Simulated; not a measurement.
**Single-point calculation, with input and output: CH5MgO (charge +1)**

System: CH5MgO, charge +1.
Method: RKS r2SCAN-D4/def2-TZVPP.

The geometry comes from this level: PBE0-D4/def2-TZVP.

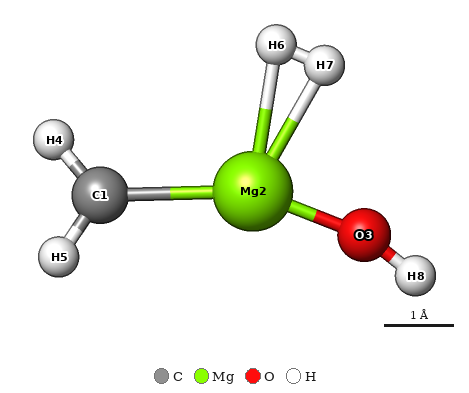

*The structure (ball-and-stick view, seen on its broad side; atoms are numbered from 1 in the order of the input). Sticks mark near contacts.*

The input:
```yaml
crystal:
  periodic: [false, false, false]
  atoms:
    - {symbol: C, position_ang: [-0.682826, 0.607098, -0.974108]}
    - {symbol: Mg, position_ang: [0.636556, -0.501562, 0.422140]}
    - {symbol: O, position_ang: [1.463412, -0.814063, 1.917690]}
    - {symbol: H, position_ang: [-1.334141, 0.196262, -1.756509]}
    - {symbol: H, position_ang: [-0.810469, 1.697765, -0.958031]}
    - {symbol: H, position_ang: [0.929170, -2.341342, -0.669580]}
    - {symbol: H, position_ang: [1.286429, -2.457810, -0.007419]}
    - {symbol: H, position_ang: [1.830466, -0.722170, 2.789476]}
basis:
  gaussian: {orbitals: def2-TZVPP}
total_charge: 1
hamiltonian: {xc: r2scan, dispersion: d4}
```

Run on 2 threads of Arm Neoverse V1, 23 GiB of memory available, shared host.

Launched with:
```bash
dft run in.yaml --threads 2 --pin off --events-out ev --progress --plain --max-ram 4352MiB
```

What the program printed:
```
Functional definition: r2SCAN
  name "r2SCAN"
  cite "Furness, Kaplan, Ning, Perdew & Sun, J. Phys. Chem. Lett. 11, 8208 (2020) doi:10.1021/acs.jpclett.0c02405"
  cite "Furness, Kaplan, Ning, Perdew & Sun, J. Phys. Chem. Lett. 11, 9248 (2020) doi:10.1021/acs.jpclett.0c03077"
  parent r2scan
  parameter k0 = 0.174
  parameter k1 = 0.065
  parameter a1 = 4.9479
  exchange = r2scan_x(k0 = k0, k1 = k1, a1 = a1)
  correlation = r2scan_c
914 factors; their error is unknown
mean field evaluation 1: about -8580.3721 eV, gradient 1.0e2 eV
mean field evaluation 2: about -8402.4643 eV, gradient 1.9e2 eV
mean field evaluation 4: about -8596.9536 eV, gradient 2.8e1 eV
mean field evaluation 8: about -8597.1155 eV, gradient 2.5e1 eV
mean field evaluation 16: about -8599.0091 eV, gradient 6.7e-2 eV
mean field evaluation 32: about -8598.9644 eV, gradient 1.1e0 eV
mean field -8598.99111656 eV, -316.0070949282 hartree, gradient 2.1e-5 eV, S^2 0.000000; 4 other end points of the search recorded, 0 dependent functions left out
reference -8598.99113008 eV, -316.0070954249 hartree; 15, 15 occupied and 149, 149 virtual orbitals, 914 factors
Total energy: -8599.00879858 eV, -316.0077447303 hartree
```

Summary:

```csv
quantity,value
outcome,converged
total energy,−8599.0088 eV
mean-field energy,−8598.9911 eV
dispersion energy,−0.0177 eV
SCF solution under orbital rotations,stable
wall time,7 s (CPU time 13 s)
peak memory,0.17 GiB
```
